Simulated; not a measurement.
# How the atoms sit in CuSiO₃

CuSiO₃, orthorhombic, space group Pmma (No. 51); a = 8.605 Å, b = 2.850 Å and c = 4.703 Å. This is the relaxed structure, by PBE with D4 dispersion.

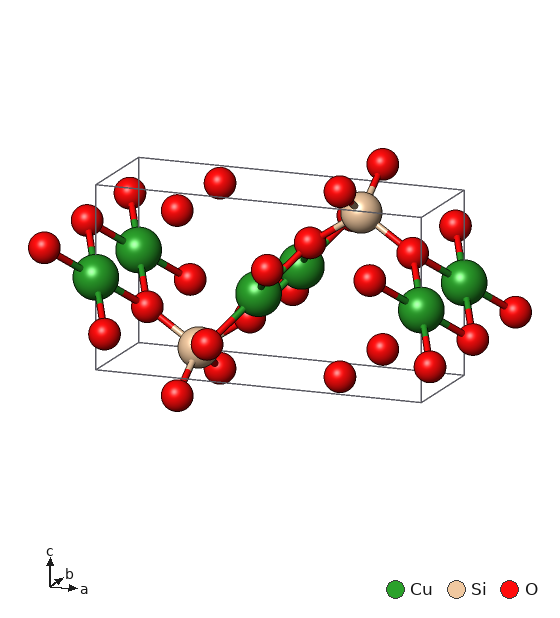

The frame is the conventional cell. Atoms beyond the cell are drawn where they complete the neighbours of those inside.

Each Cu has four O neighbours, 1.92 Å away, in a flat square. Each Si has four O neighbours, 1.63–1.67 Å away, at the corners of a tetrahedron. The SiO₄ tetrahedra share corners with one another. The bonds drawn link the atoms into layers; none run from one layer to the next.

With 2 formula units in a cell of 115.3 Å³ the density is 4.02 g/cm³.

Run time: 3.2 min on 8 threads of Arm Neoverse N1, shared host (cell relaxation, PBE+D4, spin-polarised, CuSiO3, 10 atoms, k-mesh 4×8×6, cutoff 420 eV).
